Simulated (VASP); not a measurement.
# HfB₂: crystal structure

HfB₂ in the hexagonal space group P6/mmm; a = 3.142 Å and c = 3.491 Å. The picture shows the structure after relaxing cell and atoms with PBE in VASP.

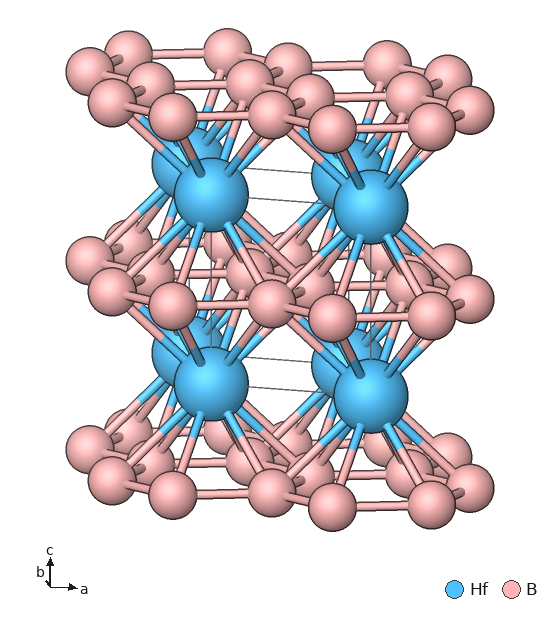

Atoms beyond the cell are drawn where they complete the neighbours of those inside.

Around each Hf lie twelve B, 2.52 Å away. Each B is bound to three B and six Hf. The bonds link all atoms into one three-dimensional net.

With 1 formula unit in a cell of 29.8 Å³ the density is 11.14 g/cm³. The relaxed cell's volume is 0.4 % larger than the measured one.

The run (VASP, cell relaxation, PBE, HfB2, 3 atoms, k-mesh 10×10×8, cutoff 420 eV) took 14 s on 4 MPI ranks of Intel Xeon 6975P-C (Granite Rapids), shared host.
